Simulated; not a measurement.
# MnF2: a series of runs

Runs on MnF2, each read by itself: gap and moments.

Computed with an electronic-structure code (DFT PBE+U, scalar-relativistic, plane waves, PAW, unless a step's input says otherwise).

### 1 The structure to begin with

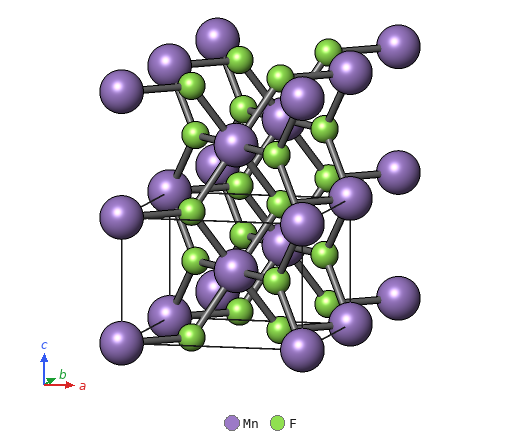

Start, viewed slightly off an axis; manganese light purple, fluorine green. 1×2×2 cells are drawn. Atoms on the faces are drawn again on the opposite ones.

Coordinates:

```cif
data_structure
_symmetry_space_group_name_H-M 'P4_2/mnm'
_symmetry_Int_Tables_number 136
_cell_length_a 4.8738
_cell_length_b 4.8738
_cell_length_c 3.3107
_cell_angle_alpha 90.000
_cell_angle_beta 90.000
_cell_angle_gamma 90.000
_cell_volume 78.64
loop_
_atom_site_label
_atom_site_type_symbol
_atom_site_symmetry_multiplicity
_atom_site_Wyckoff_symbol
_atom_site_fract_x
_atom_site_fract_y
_atom_site_fract_z
_atom_site_occupancy
Mn1 Mn 2 a 0.00000 0.00000 0.00000 1
F1 F 4 f 0.30530 0.30530 0.00000 1
```

### 2 Fm

The input, input.yaml:

```yaml
crystal:
  lattice:
    - [4.8738, 0.0, 0.0]
    - [0.0, 4.8738, 0.0]
    - [0.0, 0.0, 3.3107]
  atoms:
    - { symbol: Mn, position: [0.0, 0.0, 0.0], spin: 5.0 }
    - { symbol: Mn, position: [0.5, 0.5, 0.5], spin: 5.0 }
    - { symbol: F, position: [0.3053, 0.3053, 0.0] }
    - { symbol: F, position: [0.1947, 0.8053, 0.5] }
    - { symbol: F, position: [0.6947, 0.6947, 0.0] }
    - { symbol: F, position: [0.8053, 0.1947, 0.5] }
magnetization:
  spin_polarized: true
scf:
  occupations: { method: gaussian, width: 0.02 }
output:
  forces: true
  stress: true
  populations: true
  write_density: true
  write_potential: true
  elf: true
  volumetric_format: npy
hamiltonian:
  hubbard: { sites: [{ species: Mn, l: d, u_eff: 4.0 }] }
  xc: pbe
kpoints:
  mp_grid: { grid: [6, 6, 9] }
```

Started as:

```console
dft run input.yaml --threads 4 --pin off --max-ram 10240MiB --backend cpu --events-out ev --progress --plain --runs-dir out
```

What it wrote, shortened:

```text
Warning: RAYON_NUM_THREADS=4 ignored (pool sized by the plan → 4); use --threads N
Mn: projections on atomic orbitals take those of the free atom [Ne] 3s2 3p6 3d5 4s2, of charge +0.00 (hamiltonian.pseudopotentials.projection_atoms); the dataset's partial waves leave at most 9.0e-7 of an orbital's norm unspanned inside its sphere
F: projections on atomic orbitals take those of the free atom [He] 2s2 2p5, of charge +0.00 (hamiltonian.pseudopotentials.projection_atoms); the dataset's partial waves leave at most 1.6e-8 of an orbital's norm unspanned inside its sphere
[...]
Pseudopotentials: kind: paw
Pseudopotential: Mn, paw, valence charge 15, recommended cutoff 420 eV (normal), Mn.paw
Pseudopotential: F, paw, valence charge 7, recommended cutoff 420 eV (normal), F.paw
Functional definition: PBE
[...]
Crystal: 6 atoms, lattice volume = 78.642 Å³
Basis set: ecut = 420 eV, 1519 PW (Γ), exchange–correlation on 72×72×48 points (8 copies of the dense FFT grid, shifted against one another)
Bands: 41, of which v1, the nominal top of the filled ones, is band 29 counted from 1 (28 counted from 0)
Symmetry: 16 space group operations
Space group: P42/mnm (ITA 136), of the structure as read, at distance tolerance 4.3e-5 Å
Magnetic group: BNS 136.495 (UNI 1155), of the structure as read, at distance tolerance 4.3e-5 Å
k-points: 50 of 324
[...]
Starting moments: Σ|m| = 10 μB on 2 of 6 sites
[...]
WARN: an SCF from antiferromagnetic starting moments (-5.00, 5.00, 0.00, 0.00, 0.00, 0.00 Bohr magnetons, atom by atom) was not made, by what the run has read of turns of its moments that order reads lower: the deck asks for what bars it, or types moments that do [...]
SCF converged after 12 iterations
Magnetization: 10.0000 μB (34.0000 up, 24.0000 down)
Absolute magnetization: 10.0005 μB (∫|ρ↑−ρ↓|, with the PAW one-centre terms)
Spin contamination: 0.0074 ħ² per cell (⟨S²⟩ above its minimum at these occupations)
Per-site moments (μB) at R_I (Å): [(4.23830364618382, 0.8680274487256991), (4.238303646183823, 0.8680274487256991), (0.07151554482841818, 0.8680274487256994), (0.07151554482841865, 0.8680274487256991), (0.07151554482841863, 0.8680274487256991), (0.07151554482841896, 0.8680274487256991)]
Free energy (F): -11033.049115 eV
[...]
E sigma→0 (E₀):  -11033.049115 eV
Fermi energy:    7.234642 eV
[...]
--- Forces (eV/Å), atoms counted from 1 ---
  atom   1  Mn     0.00000000    -0.00000000     0.00000000
  atom   2  Mn     0.00000000     0.00000000     0.00000000
  atom   3  F     -0.03806481    -0.03806481     0.00000000
  atom   4  F      0.03806481    -0.03806481     0.00000000
  atom   5  F      0.03806481     0.03806481     0.00000000
  atom   6  F     -0.03806481     0.03806481     0.00000000
[...]
--- Stress (GPa, compression-positive) ---
        5.577961       0.000000       0.000000
        0.000000       5.577961       0.000000
        0.000000       0.000000       6.456698
  P = ⅓ Tr σ = 5.8709 GPa (58.709 kbar)
--- Band table (eV; the first three rows and the last of 100) ---
[...]
Occupation matrices written to <dir>
--- Löwdin populations: 6 sites ---
  site symbol       q [e]    m [muB]
     0     Mn     13.5499     4.8049
     1     Mn     13.5499     4.8049
     2      F      7.6759     0.0870
     3      F      7.6759     0.0870
     4      F      7.6759     0.0870
     5      F      7.6759     0.0870
  spilling = 0.003391 (of n_electrons = 58.000000)
```

Caution: the run may have ended on a state that is not the lowest.

Run time: 12 s. Hardware: 4 threads of Intel Xeon Platinum 8259CL at 2.50GHz (Skylake/Cascade Lake), shared host; peak memory 0.69 GiB.

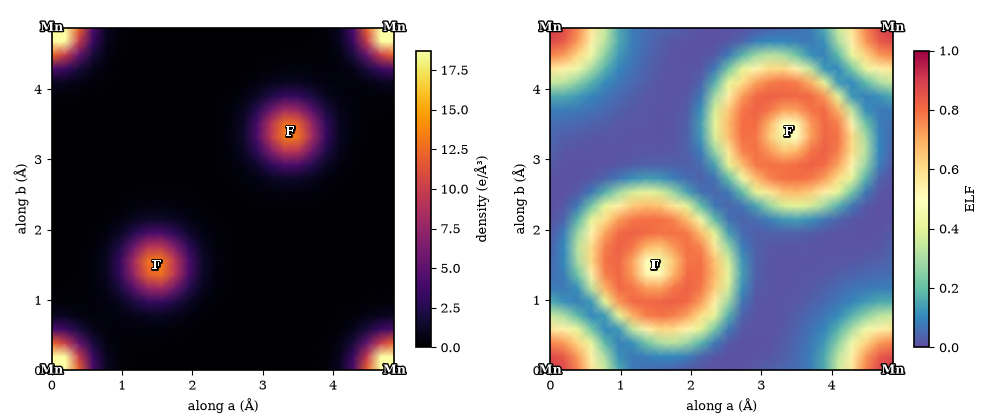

Density (left) and ELF (right) in a lattice plane of the grid's cell (edges 4.87 and 4.87 Å, at 0.000 of the third edge), which holds Mn and F. Only atoms in the plane are labelled; the density scale stops at 18.72 e/Å³. Both are smooth fields of the valence electrons: close to the nuclei they are not physical.

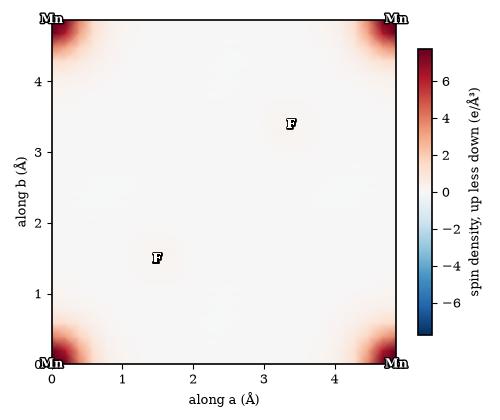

Spin density in a lattice plane of the grid's cell (edges 4.87 and 4.87 Å, at 0.000 of the third edge), which holds Mn and F.

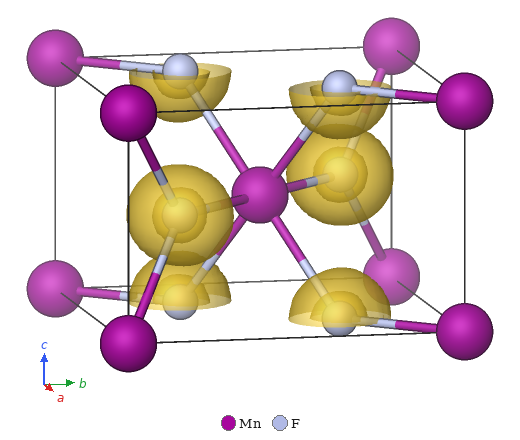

Surface of ELF = 0.76, drawn in one cell.

Outside the cores ELF peaks at 0.82 in the shell around F, 0.6 Å from F.

### 3 F2

The input, input.yaml:

```yaml
crystal:
  lattice:
    - [4.8738, 0.0, 0.0]
    - [0.0, 4.8738, 0.0]
    - [0.0, 0.0, 6.6214]
  atoms:
    - { symbol: Mn, position: [0.0, 0.0, 0.0], spin: 5.0 }
    - { symbol: Mn, position: [0.0, 0.0, 0.5], spin: 5.0 }
    - { symbol: Mn, position: [0.5, 0.5, 0.25], spin: 5.0 }
    - { symbol: Mn, position: [0.5, 0.5, 0.75], spin: 5.0 }
    - { symbol: F, position: [0.3053, 0.3053, 0.0] }
    - { symbol: F, position: [0.3053, 0.3053, 0.5] }
    - { symbol: F, position: [0.1947, 0.8053, 0.25] }
    - { symbol: F, position: [0.1947, 0.8053, 0.75] }
    - { symbol: F, position: [0.6947, 0.6947, 0.0] }
    - { symbol: F, position: [0.6947, 0.6947, 0.5] }
    - { symbol: F, position: [0.8053, 0.1947, 0.25] }
    - { symbol: F, position: [0.8053, 0.1947, 0.75] }
magnetization:
  spin_polarized: true
scf:
  occupations: { method: gaussian, width: 0.02 }
output:
  forces: true
  stress: true
  populations: true
hamiltonian:
  hubbard: { sites: [{ species: Mn, l: d, u_eff: 4.0 }] }
  xc: pbe
kpoints:
  mp_grid: { grid: [6, 6, 5] }
```

Started as:

```console
dft run input.yaml --threads 4 --pin off --max-ram 10240MiB --backend cpu --events-out ev --progress --plain --runs-dir out
```

What it wrote, shortened:

```text
Warning: RAYON_NUM_THREADS=4 ignored (pool sized by the plan → 4); use --threads N
Mn: projections on atomic orbitals take those of the free atom [Ne] 3s2 3p6 3d5 4s2, of charge +0.00 (hamiltonian.pseudopotentials.projection_atoms); the dataset's partial waves leave at most 9.0e-7 of an orbital's norm unspanned inside its sphere
F: projections on atomic orbitals take those of the free atom [He] 2s2 2p5, of charge +0.00 (hamiltonian.pseudopotentials.projection_atoms); the dataset's partial waves leave at most 1.6e-8 of an orbital's norm unspanned inside its sphere
[...]
[... 4 set-up lines as earlier in the session ...]
[...]
Crystal: 12 atoms, lattice volume = 157.284 Å³
Basis set: ecut = 420 eV, 3051 PW (Γ), exchange–correlation on 72×72×90 points (8 copies of the dense FFT grid, shifted against one another)
[...]
WARN: an SCF from antiferromagnetic starting moments (-5.00, -5.00, 5.00, 5.00, 0.00, 0.00, 0.00, 0.00, 0.00, 0.00, 0.00, 0.00 Bohr magnetons, atom by atom) was not made, by what the run has read of turns of its moments that order reads lower: the deck asks for what bars it, or types [...]
  atom   3  Mn     0.00000000     0.00000000     0.00000000
  atom   4  Mn     0.00000000     0.00000000     0.00000000
  atom   5  F     -0.03806378    -0.03806378    -0.00000000
  atom   6  F     -0.03806378    -0.03806378    -0.00000000
  atom   7  F      0.03806378    -0.03806378    -0.00000000
  atom   8  F      0.03806378    -0.03806378    -0.00000000
[...]
--- Stress (GPa, compression-positive) ---
        5.578000       0.000000       0.000000
        0.000000       5.578000       0.000000
        0.000000       0.000000       6.456126
  P = ⅓ Tr σ = 5.8707 GPa (58.707 kbar)
--- Band table (eV; the first three rows and the last of 60) ---
[...]
Occupation matrices written to <dir>
--- Löwdin populations: 12 sites ---
  site symbol       q [e]    m [muB]
     0     Mn     13.5499     4.8049
     1     Mn     13.5499     4.8049
     2     Mn     13.5499     4.8049
     3     Mn     13.5499     4.8049
     4      F      7.6759     0.0870
     5      F      7.6759     0.0870
     6      F      7.6759     0.0870
     7      F      7.6759     0.0870
     8      F      7.6759     0.0870
     9      F      7.6759     0.0870
    10      F      7.6759     0.0870
    11      F      7.6759     0.0870
  spilling = 0.003391 (of n_electrons = 116.000000)
```

Caution: the run may have ended on a state that is not the lowest.

Run time: 34 s. Hardware: 4 threads of Intel Xeon Platinum 8259CL at 2.50GHz (Skylake/Cascade Lake), shared host; peak memory 1.1 GiB.

### 4 C1

Changes to input.yaml since step 3:

```diff
@@ -7,5 +7,5 @@
     - { symbol: Mn, position: [0.0, 0.0, 0.0], spin: 5.0 }
-    - { symbol: Mn, position: [0.0, 0.0, 0.5], spin: 5.0 }
+    - { symbol: Mn, position: [0.0, 0.0, 0.5], spin: -5.0 }
     - { symbol: Mn, position: [0.5, 0.5, 0.25], spin: 5.0 }
-    - { symbol: Mn, position: [0.5, 0.5, 0.75], spin: 5.0 }
+    - { symbol: Mn, position: [0.5, 0.5, 0.75], spin: -5.0 }
     - { symbol: F, position: [0.3053, 0.3053, 0.0] }
@@ -26,2 +26,6 @@
   populations: true
+  write_density: true
+  write_potential: true
+  elf: true
+  volumetric_format: npy
 hamiltonian:
```

Started as:

```console
dft run input.yaml --threads 4 --pin off --max-ram 10240MiB --backend cpu --events-out ev --progress --plain --runs-dir out
```

What it wrote, shortened:

```text
Warning: RAYON_NUM_THREADS=4 ignored (pool sized by the plan → 4); use --threads N
Mn: projections on atomic orbitals take those of the free atom [Ne] 3s2 3p6 3d5 4s2, of charge +0.00 (hamiltonian.pseudopotentials.projection_atoms); the dataset's partial waves leave at most 9.0e-7 of an orbital's norm unspanned inside its sphere
F: projections on atomic orbitals take those of the free atom [He] 2s2 2p5, of charge +0.00 (hamiltonian.pseudopotentials.projection_atoms); the dataset's partial waves leave at most 1.6e-8 of an orbital's norm unspanned inside its sphere
[...]
[... 4 set-up lines as earlier in the session ...]
[...]
Crystal: 12 atoms, lattice volume = 157.284 Å³
Basis set: ecut = 420 eV, 3051 PW (Γ), exchange–correlation on 72×72×90 points (8 copies of the dense FFT grid, shifted against one another)
[...]
WARN: an SCF from antiferromagnetic starting moments (5.00, 5.00, -5.00, -5.00, 0.00, 0.00, 0.00, 0.00, 0.00, 0.00, 0.00, 0.00 Bohr magnetons, atom by atom) was not made, by what the run has read of turns of its moments that order reads lower: the deck asks for what bars it, or types [...]
  atom   3  Mn     0.00000000     0.00000000     0.02362066
  atom   4  Mn     0.00000000     0.00000000     0.02362072
  atom   5  F     -0.04853128    -0.04853128    -0.01856806
  atom   6  F     -0.04853050    -0.04853050    -0.01856697
  atom   7  F      0.04853128    -0.04853128     0.01856806
  atom   8  F      0.04853050    -0.04853050     0.01856697
[...]
--- Stress (GPa, compression-positive) ---
        5.340021       0.000000       0.000000
        0.000000       5.340021      -0.000000
        0.000000      -0.000000       6.169284
  P = ⅓ Tr σ = 5.6164 GPa (56.164 kbar)
--- Band table (eV; the first three rows and the last of 60) ---
[...]
Occupation matrices written to <dir>
--- Löwdin populations: 12 sites ---
  site symbol       q [e]    m [muB]
     0     Mn     13.5527     4.7923
     1     Mn     13.5527    -4.7923
     2     Mn     13.5527     4.7923
     3     Mn     13.5527    -4.7923
     4      F      7.6748     0.0292
     5      F      7.6748    -0.0292
     6      F      7.6748     0.0292
     7      F      7.6748    -0.0292
     8      F      7.6748     0.0292
     9      F      7.6748    -0.0292
    10      F      7.6748     0.0292
    11      F      7.6748    -0.0292
  spilling = 0.003369 (of n_electrons = 116.000000)
```

Caution: the run may have ended on a state that is not the lowest.

Run time: 48 s. Hardware: 4 threads of Intel Xeon Platinum 8259CL at 2.50GHz (Skylake/Cascade Lake), shared host; peak memory 1.1 GiB.

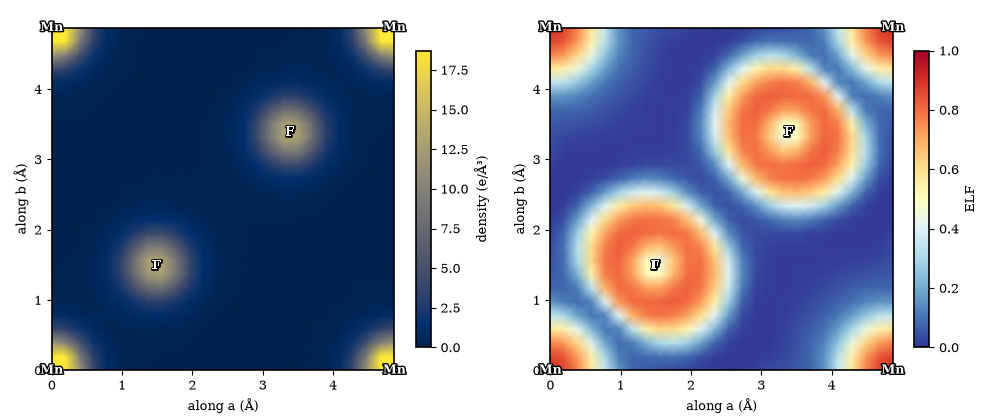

Density (left) and ELF (right) in a lattice plane of the grid's cell (edges 4.87 and 4.87 Å, at 0.000 of the third edge), which holds Mn and F. Only atoms in the plane are labelled; the density scale stops at 18.72 e/Å³. Both are smooth fields of the valence electrons: close to the nuclei they are not physical.

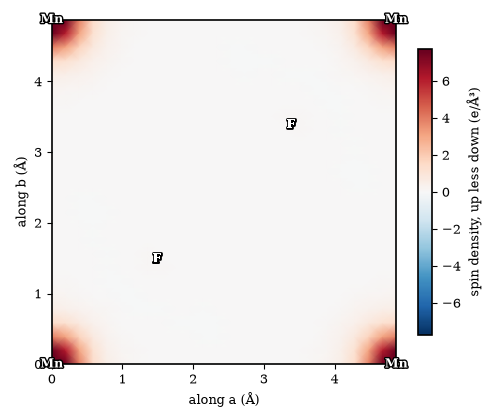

Spin density in a lattice plane of the grid's cell (edges 4.87 and 4.87 Å, at 0.000 of the third edge), which holds Mn and F.

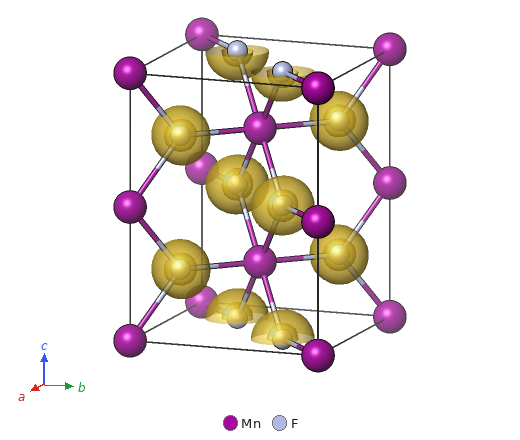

Surface of ELF = 0.76, drawn in one cell.

Maxima of ELF outside the ion cores: 0.82 in the shell around F, 0.6 Å from F.

### 5 G2

The input, input.yaml:

```yaml
crystal:
  lattice:
    - [9.7476, 0.0, 0.0]
    - [0.0, 4.8738, 0.0]
    - [0.0, 0.0, 3.3107]
  atoms:
    - { symbol: Mn, position: [0.0, 0.0, 0.0], spin: 5.0 }
    - { symbol: Mn, position: [0.5, 0.0, 0.0], spin: 5.0 }
    - { symbol: Mn, position: [0.25, 0.5, 0.5], spin: 5.0 }
    - { symbol: Mn, position: [0.75, 0.5, 0.5], spin: 5.0 }
    - { symbol: F, position: [0.15265, 0.3053, 0.0] }
    - { symbol: F, position: [0.65265, 0.3053, 0.0] }
    - { symbol: F, position: [0.09735, 0.8053, 0.5] }
    - { symbol: F, position: [0.59735, 0.8053, 0.5] }
    - { symbol: F, position: [0.34735, 0.6947, 0.0] }
    - { symbol: F, position: [0.84735, 0.6947, 0.0] }
    - { symbol: F, position: [0.40265, 0.1947, 0.5] }
    - { symbol: F, position: [0.90265, 0.1947, 0.5] }
magnetization:
  spin_polarized: true
scf:
  occupations: { method: gaussian, width: 0.02 }
output:
  forces: true
  stress: true
  populations: true
hamiltonian:
  hubbard: { sites: [{ species: Mn, l: d, u_eff: 4.0 }] }
  xc: pbe
kpoints:
  mp_grid: { grid: [3, 6, 9] }
```

Started as:

```console
dft run input.yaml --threads 4 --pin off --max-ram 10240MiB --backend cpu --events-out ev --progress --plain --runs-dir out
```

What it wrote, shortened:

```text
Warning: RAYON_NUM_THREADS=4 ignored (pool sized by the plan → 4); use --threads N
Mn: projections on atomic orbitals take those of the free atom [Ne] 3s2 3p6 3d5 4s2, of charge +0.00 (hamiltonian.pseudopotentials.projection_atoms); the dataset's partial waves leave at most 9.0e-7 of an orbital's norm unspanned inside its sphere
F: projections on atomic orbitals take those of the free atom [He] 2s2 2p5, of charge +0.00 (hamiltonian.pseudopotentials.projection_atoms); the dataset's partial waves leave at most 1.6e-8 of an orbital's norm unspanned inside its sphere
[...]
[... 4 set-up lines as earlier in the session ...]
[...]
Crystal: 12 atoms, lattice volume = 157.284 Å³
Basis set: ecut = 420 eV, 3075 PW (Γ), exchange–correlation on 144×72×48 points (8 copies of the dense FFT grid, shifted against one another)
[...]
WARN: an SCF from antiferromagnetic starting moments (-5.00, -5.00, 5.00, 5.00, 0.00, 0.00, 0.00, 0.00, 0.00, 0.00, 0.00, 0.00 Bohr magnetons, atom by atom) was not made, by what the run has read of turns of its moments that order reads lower: the deck asks for what bars it, or types [...]
  atom   3  Mn     0.00000000     0.00000000     0.00000000
  atom   4  Mn     0.00000000     0.00000000     0.00000000
  atom   5  F     -0.03806347    -0.03806346    -0.00000000
  atom   6  F     -0.03806347    -0.03806346    -0.00000000
  atom   7  F      0.03806347    -0.03806346    -0.00000000
  atom   8  F      0.03806347    -0.03806346    -0.00000000
[...]
--- Stress (GPa, compression-positive) ---
        5.577959       0.000000       0.000000
        0.000000       5.577959       0.000000
        0.000000       0.000000       6.456688
  P = ⅓ Tr σ = 5.8709 GPa (58.709 kbar)
--- Band table (eV; the first three rows and the last of 80) ---
[...]
Occupation matrices written to <dir>
--- Löwdin populations: 12 sites ---
  site symbol       q [e]    m [muB]
     0     Mn     13.5499     4.8049
     1     Mn     13.5499     4.8049
     2     Mn     13.5499     4.8049
     3     Mn     13.5499     4.8049
     4      F      7.6759     0.0870
     5      F      7.6759     0.0870
     6      F      7.6759     0.0870
     7      F      7.6759     0.0870
     8      F      7.6759     0.0870
     9      F      7.6759     0.0870
    10      F      7.6759     0.0870
    11      F      7.6759     0.0870
  spilling = 0.003391 (of n_electrons = 116.000000)
```

Caution: the run may have ended on a state that is not the lowest.

Run time: 40 s. Hardware: 4 threads of Intel Xeon Platinum 8259CL at 2.50GHz (Skylake/Cascade Lake), shared host; peak memory 1.3 GiB.

### 6 A1

Changes to input.yaml since step 5:

```diff
@@ -7,5 +7,5 @@
     - { symbol: Mn, position: [0.0, 0.0, 0.0], spin: 5.0 }
-    - { symbol: Mn, position: [0.5, 0.0, 0.0], spin: 5.0 }
+    - { symbol: Mn, position: [0.5, 0.0, 0.0], spin: -5.0 }
     - { symbol: Mn, position: [0.25, 0.5, 0.5], spin: 5.0 }
-    - { symbol: Mn, position: [0.75, 0.5, 0.5], spin: 5.0 }
+    - { symbol: Mn, position: [0.75, 0.5, 0.5], spin: -5.0 }
     - { symbol: F, position: [0.15265, 0.3053, 0.0] }
```

Started as:

```console
dft run input.yaml --threads 4 --pin off --max-ram 10240MiB --backend cpu --events-out ev --progress --plain --runs-dir out
```

What it wrote, shortened:

```text
Warning: RAYON_NUM_THREADS=4 ignored (pool sized by the plan → 4); use --threads N
Mn: projections on atomic orbitals take those of the free atom [Ne] 3s2 3p6 3d5 4s2, of charge +0.00 (hamiltonian.pseudopotentials.projection_atoms); the dataset's partial waves leave at most 9.0e-7 of an orbital's norm unspanned inside its sphere
F: projections on atomic orbitals take those of the free atom [He] 2s2 2p5, of charge +0.00 (hamiltonian.pseudopotentials.projection_atoms); the dataset's partial waves leave at most 1.6e-8 of an orbital's norm unspanned inside its sphere
[...]
[... 4 set-up lines as earlier in the session ...]
[...]
Crystal: 12 atoms, lattice volume = 157.284 Å³
Basis set: ecut = 420 eV, 3075 PW (Γ), exchange–correlation on 144×72×48 points (8 copies of the dense FFT grid, shifted against one another)
[...]
WARN: an SCF from antiferromagnetic starting moments (5.00, 5.00, -5.00, -5.00, 0.00, 0.00, 0.00, 0.00, 0.00, 0.00, 0.00, 0.00 Bohr magnetons, atom by atom) was not made, by what the run has read of turns of its moments that order reads lower: the deck asks for what bars it, or types [...]
  atom   3  Mn     0.03113192    -0.01572403     0.00000000
  atom   4  Mn     0.03113192    -0.01572403     0.00000000
  atom   5  F     -0.03725171    -0.03782583     0.00000000
  atom   6  F     -0.03725171    -0.03782583     0.00000000
  atom   7  F      0.03725171    -0.03782583     0.00000000
  atom   8  F      0.03725171    -0.03782583     0.00000000
[...]
--- Stress (GPa, compression-positive) ---
        5.364310       0.000000       0.000000
        0.000000       5.364598       0.000000
        0.000000       0.000000       6.186555
  P = ⅓ Tr σ = 5.6385 GPa (56.385 kbar)
--- Band table (eV; the first three rows and the last of 80) ---
[...]
Occupation matrices written to <dir>
--- Löwdin populations: 12 sites ---
  site symbol       q [e]    m [muB]
     0     Mn     13.5525     4.7952
     1     Mn     13.5525    -4.7952
     2     Mn     13.5525     4.7952
     3     Mn     13.5525    -4.7952
     4      F      7.6758     0.0856
     5      F      7.6758    -0.0856
     6      F      7.6758     0.0856
     7      F      7.6758    -0.0856
     8      F      7.6738     0.0276
     9      F      7.6738    -0.0276
    10      F      7.6738    -0.0276
    11      F      7.6738     0.0276
  spilling = 0.003374 (of n_electrons = 116.000000)
```

Caution: the run may have ended on a state that is not the lowest.

Run time: 43 s. Hardware: 4 threads of Intel Xeon Platinum 8259CL at 2.50GHz (Skylake/Cascade Lake), shared host; peak memory 1.2 GiB.

### 7 The runs at a glance

| step | level | volume (Å³/atom) | pressure (GPa) | gap on the mesh (eV) | largest spin moment (μB) | time |
| --- | --- | --- | --- | --- | --- | --- |
| 2 | PBE+U, scalar-relativistic | 13.107 | 5.9 | 2.49 | 4.24 | 12 s |
| 3 | PBE+U, scalar-relativistic | 13.107 | 5.9 | 2.49 | 4.24 | 34 s |
| 4 | PBE+U, scalar-relativistic | 13.107 | 5.6 | 3.47 | 4.23 | 48 s |
| 5 | PBE+U, scalar-relativistic | 13.107 | 5.9 | 2.49 | 4.24 | 40 s |
| 6 | PBE+U, scalar-relativistic | 13.107 | 5.6 | 3.36 | 4.23 | 43 s |

Each row holds for the state that its run reached, which need not be the ground state, so the rows aren't joined into a trend here.
